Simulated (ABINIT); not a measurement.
Run report: NbAu2, optical-spectrum calculation (part 1 of 2)

- system: NbAu2 (3 atoms in the cell)
- method: Kohn-Sham DFT of a periodic cell, LDA, PseudoDojo NC SR LDA v0.4.1 standard, no spin polarisation (ABINIT 10.8.3)

The structure derives from an entry of the Crystallography Open Database.

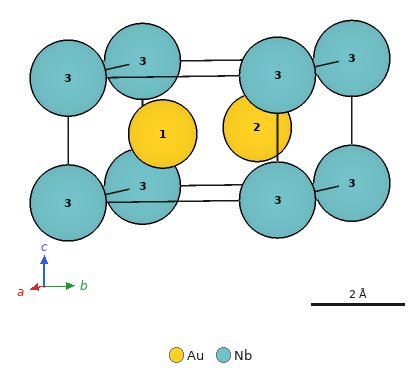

Figure 1. The input geometry (spheres-only view of the cell of the calculation, seen at an oblique angle; atoms are numbered from 1 in the order of the input). An atom can appear more than once, as a periodic image.

## The input
```
# Datasets
ndtset 3

# Pseudopotentials
pp_dirpath "./"
pseudos "Au.upf, Nb.upf"

# Structure
acell 3*1.0
rprim
     8.7116374345     0.0000000000     0.0000000000
    -4.3558187173     7.5444993268     0.0000000000
     0.0000000000     0.0000000000     5.1400550590
ntypat 2
znucl 79 41
natom 3
typat 1 1 2
xred
            2/3            1/3            1/2
            1/3            2/3            1/2
            0.0            0.0            0.0

# Plane-wave basis
ecut 35.0

# k points
ngkpt 12 12 16
nshiftk 1
shiftk 0.0 0.0 0.5
istwfk *1

# Exchange and correlation
ixc 7

# Bands and occupations
occopt 3
tsmear 0.1 eV

# SCF cycle
nstep 80

# Output
iomode 3
prteig 0
prtebands 0

# Dataset 1: ground state
nband1 31
tolvrs1 1.0e-12
prtden1 1
prtwf1 0
kptopt1 1

# Dataset 2: empty bands at fixed density
iscf2 -3
getden2 1
nband2 38
nbdbuf2 4
tolwfr2 1.0e-12
nstep2 120
prtden2 0
kptopt2 1

# Dataset 3: wave functions and velocity matrix elements in the full zone
optdriver3 8
wfk_task3 "wfk_optics_fullbz"
getwfk3 2
nband3 34
kptopt3 1
prtevk3 1
inclvkb3 2
```

## File optic.abi
```
&FILES
 ddkfile_1 = 'runo_DS3_1_EVK.nc',
 ddkfile_2 = 'runo_DS3_2_EVK.nc',
 ddkfile_3 = 'runo_DS3_3_EVK.nc',
 wfkfile = 'runo_DS3_WFK.nc'
/
&PARAMETERS
 broadening = 0.001837,
 domega = 0.002,
 maxomega = 0.8,
 scissor = 0.000000,
 tolerance = 0.002
/
&COMPUTATIONS
 num_lin_comp = 2,
 lin_comp = 11,33,
 num_nonlin_comp = 0
/
```

Machine: 4 threads of Arm Neoverse V2, 24 GiB of memory available, shared host.

Launched with:
```bash
mpirun --bind-to none -np 4 abinit run.abi > log 2>&1
optic optic.abi > optic.log 2>&1
```

## Log
```
.Version 10.8.3 of ABINIT
 DATASET    1 : space group P6/m m m (#191); Bravais hP (primitive hexag.)
================================================================================
 Values of the parameters that define the memory need for DATASET  1.
     intxc =       0    ionmov =       0      iscf =       7    lmnmax =       7
     lnmax =       7     mgfft =      48  mpssoang =       4    mqgrid =    3001
     natom =       3  nloc_mem =       1    nspden =       1   nspinor =       1
    nsppol =       1      nsym =      24    n1xccc =    2501    ntypat =       2
    occopt =       3   xclevel =       1
       mpw =        3379          nfft =       69120          nkpt =         152
================================================================================
================================================================================

 DATASET    2 : space group P6/m m m (#191); Bravais hP (primitive hexag.)
================================================================================
 Values of the parameters that define the memory need for DATASET  2.
     intxc =       0    ionmov =       0      iscf =      -3    lmnmax =       7
     lnmax =       7     mgfft =      48  mpssoang =       4    mqgrid =    3001
     natom =       3  nloc_mem =       1    nspden =       1   nspinor =       1
    nsppol =       1      nsym =      24    n1xccc =    2501    ntypat =       2
    occopt =       3   xclevel =       1
       mpw =        3379          nfft =       69120          nkpt =         152
================================================================================
================================================================================

 DATASET    3 : space group P6/m m m (#191); Bravais hP (primitive hexag.)
================================================================================
 Values of the parameters that define the memory need for DATASET  3.
     intxc =       0    ionmov =       0      iscf =       7    lmnmax =       7
     lnmax =       7     mgfft =      48  mpssoang =       4    mqgrid =    3001
     natom =       3  nloc_mem =       1    nspden =       1   nspinor =       1
    nsppol =       1      nsym =      24    n1xccc =    2501    ntypat =       2
    occopt =       3   xclevel =       1
       mpw =        3379          nfft =       69120          nkpt =         152
================================================================================
================================================================================

--------------------------------------------------------------------------------
------------- Echo of variables that govern the present computation ------------
--------------------------------------------------------------------------------
 -outvars: echo values of preprocessed input variables --------
            acell      1.0000000000E+00  1.0000000000E+00  1.0000000000E+00 Bohr
              amu      1.96966540E+02  9.29063800E+01
             ecut      3.50000000E+01 Hartree
           getden1          0
           getden2          1
           getden3          0
           getwfk1          0
           getwfk2          0
           getwfk3          2
             iscf1          7
             iscf2         -3
             iscf3          7
              ixc           7
           jdtset        1    2    3
                       outvar_i_n : Printing only first  50 k-points.
         kptrlatt       12    0    0      0   12    0      0    0   16
          kptrlen      8.22408809E+01
            natom           3
            nband1         31
            nband2         38
            nband3         34
           nbdbuf1          0
           nbdbuf2          4
           nbdbuf3          0
           ndtset           3
            ngfft          48      48      30
             nkpt         152
            nstep1         80
            nstep2        120
            nstep3         80
             nsym          24
           ntypat           2
                       prtocc : prtvol=0, do not print more k-points.
                       prtocc : prtvol=0, do not print more k-points.
                       prtocc : prtvol=0, do not print more k-points.
           occopt           3
        optdriver1          0
        optdriver2          0
        optdriver3          8
           prtden1          1
           prtden2          0
           prtden3          1
        prtebands           0
           prteig           0
           prtevk1          0
           prtevk2          0
           prtevk3          1
            prtwf1          0
            prtwf2          1
            prtwf3          1
            rprim      8.7116374345E+00  0.0000000000E+00  0.0000000000E+00
                      -4.3558187173E+00  7.5444993268E+00  0.0000000000E+00
                       0.0000000000E+00  0.0000000000E+00  5.1400550590E+00
           shiftk      0.00000000E+00  0.00000000E+00  5.00000000E-01
          spgroup         191
           tolvrs1     1.00000000E-12
           tolvrs2     0.00000000E+00
           tolvrs3     0.00000000E+00
           tolwfr1     0.00000000E+00
           tolwfr2     1.00000000E-12
           tolwfr3     0.00000000E+00
           tsmear      3.67493222E-03 Hartree
            typat      1  1  2
         wfk_task1          0
         wfk_task2          0
         wfk_task3          7
                       outvars : Printing only first  50 k-points.
           xangst      2.3049999984E+00  1.3307923696E+00  1.3599999991E+00
                      -1.7639483781E-11  2.6615847391E+00  1.3599999991E+00
                       0.0000000000E+00  0.0000000000E+00  0.0000000000E+00
            xcart      4.3558187172E+00  2.5148331089E+00  2.5700275295E+00
                      -3.3333793348E-11  5.0296662179E+00  2.5700275295E+00
                       0.0000000000E+00  0.0000000000E+00  0.0000000000E+00
             xred      6.6666666667E-01  3.3333333333E-01  5.0000000000E-01
                       3.3333333333E-01  6.6666666667E-01  5.0000000000E-01
                       0.0000000000E+00  0.0000000000E+00  0.0000000000E+00
            znucl       79.00000   41.00000

================================================================================

 chkinp: Checking input parameters for consistency, jdtset=   1.

 chkinp: Checking input parameters for consistency, jdtset=   2.

 chkinp: Checking input parameters for consistency, jdtset=   3.

================================================================================
== DATASET  1 ==================================================================

--- !DatasetInfo
iteration_state: {dtset: 1, }
dimensions: {natom: 3, nkpt: 152, mband: 31, nsppol: 1, nspinor: 1, nspden: 1, mpw: 3379, }
cutoff_energies: {ecut:  35.0, pawecutdg:  -1.0, }
electrons: {nelect:   5.10000000E+01, charge:   0.00000000E+00, occopt:   3.00000000E+00, tsmear:   3.67493222E-03, }
meta: {optdriver: 0, ionmov: 0, optcell: 0, iscf: 7, paral_kgb: 0, }
...

 Exchange-correlation functional for the present dataset will be:
  LDA: Perdew-Wang 92 LSD fit to Ceperley-Alder data - ixc=7
  J.P.Perdew and Y.Wang, PRB 45, 13244 (1992)

 Real(R)+Recip(G) space primitive vectors, cartesian coordinates (Bohr,Bohr^-1):
 R(1)=  8.7116374  0.0000000  0.0000000  G(1)=  0.1147890  0.0662735  0.0000000
 R(2)= -4.3558187  7.5444993  0.0000000  G(2)=  0.0000000  0.1325469  0.0000000
 R(3)=  0.0000000  0.0000000  5.1400551  G(3)=  0.0000000  0.0000000  0.1945504
 Unit cell volume ucvol=  3.3782982E+02 bohr^3
 Angles (23,13,12)=  9.00000000E+01  9.00000000E+01  1.20000000E+02 degrees

 getcut: wavevector=  0.0000  0.0000  0.0000  ngfft=  48  48  30
         ecut(hartree)=     35.000   => boxcut(ratio)=   2.06891

--- Pseudopotential description ------------------------------------------------
- pspini: atom type   1  psp file is ./Au.upf
  79.00000  19.00000  180309                  znucl, zion, pspdat
12 -1012 3 -1 1324                            pspcod,pspxc,lmax,lloc,mmax
     nproj     2     2     2     1

- pspini: atom type   2  psp file is ./Nb.upf
  41.00000  13.00000  180309                  znucl, zion, pspdat
12 -1012 2 -1 1640                            pspcod,pspxc,lmax,lloc,mmax
     nproj     2     2     2     0

   4.08636535E+03                                ecore*ucvol(ha*bohr**3)
--------------------------------------------------------------------------------

================================================================================

--- !BeginCycle
iteration_state: {dtset: 1, }
solver: {iscf: 7, nstep: 80, nline: 4, wfoptalg: 0, }
tolerances: {tolvrs: 1.00E-12, }
...

     iter   Etot(hartree)      deltaE(h)  residm     vres2
 ETOT  1  -357.11128439177    -3.571E+02 2.499E-01 7.357E+02
 ETOT  2  -357.18056807626    -6.928E-02 1.772E-01 1.849E+03
 ETOT  3  -357.47670129938    -2.961E-01 2.010E-02 1.408E+01
 ETOT  4  -357.47982367077    -3.122E-03 5.103E-03 1.925E+00
 ETOT  5  -357.48006802437    -2.444E-04 5.034E-03 1.798E-02
 ETOT  6  -357.48007065971    -2.635E-06 5.859E-03 6.962E-04
 ETOT  7  -357.48007076915    -1.094E-07 1.428E-03 1.260E-05
 ETOT  8  -357.48007077115    -2.002E-09 2.372E-03 1.778E-07
 ETOT  9  -357.48007077118    -2.746E-11 2.419E-03 2.498E-10
 ETOT 10  -357.48007077117     2.331E-12 2.590E-03 1.015E-11
 ETOT 11  -357.48007077118    -2.160E-12 1.562E-03 1.626E-13

 At SCF step   11       vres2   =  1.63E-13 < tolvrs=  1.00E-12 =>converged.

 Cartesian components of stress tensor (hartree/bohr^3)
  sigma(1 1)=  1.30432843E-04  sigma(3 2)=  0.00000000E+00
  sigma(2 2)=  1.30432844E-04  sigma(3 1)=  0.00000000E+00
  sigma(3 3)=  1.11619885E-04  sigma(2 1)=  2.38153060E-13

--- !ResultsGS
iteration_state: {dtset: 1, }
comment   : Summary of ground state results
lattice_vectors:
- [  8.7116374,   0.0000000,   0.0000000, ]
- [ -4.3558187,   7.5444993,   0.0000000, ]
- [  0.0000000,   0.0000000,   5.1400551, ]
lattice_lengths: [   8.71164,    8.71164,    5.14006, ]
lattice_angles: [ 90.000,  90.000, 120.000, ] # degrees, (23, 13, 12)
lattice_volume:   3.3782982E+02
convergence: {deltae: -2.160E-12, res2:  1.626E-13, residm:  1.562E-03, diffor: null, }
etotal    :  -3.57480071E+02
entropy   :   0.00000000E+00
fermie    :   5.39545682E-01
cartesian_stress_tensor: # hartree/bohr^3
- [  1.30432843E-04,   2.38153060E-13,   0.00000000E+00, ]
- [  2.38153060E-13,   1.30432844E-04,   0.00000000E+00, ]
- [  0.00000000E+00,   0.00000000E+00,   1.11619885E-04, ]
pressure_GPa:  -3.6530E+00
xred      :
- [  6.6667E-01,   3.3333E-01,   5.0000E-01, Au]
- [  3.3333E-01,   6.6667E-01,   5.0000E-01, Au]
- [  0.0000E+00,   0.0000E+00,   0.0000E+00, Nb]
cartesian_forces: # hartree/bohr
- [  6.18172013E-29,   4.40178859E-28,  -0.00000000E+00, ]
- [ -6.18172013E-29,  -3.45005052E-28,  -0.00000000E+00, ]
- [ -0.00000000E+00,  -9.51738074E-29,  -0.00000000E+00, ]
force_length_stats: {min:   9.51738074E-29, max:   4.44498363E-28, mean:   2.96723868E-28, }
...

 Integrated electronic density in atomic spheres:
```

Timing: the ABINIT run behind this (3 atoms in its input) took 5.5 min of wall time on 4 MPI ranks of Arm Neoverse V2. The machine was shared, so the time is rough.
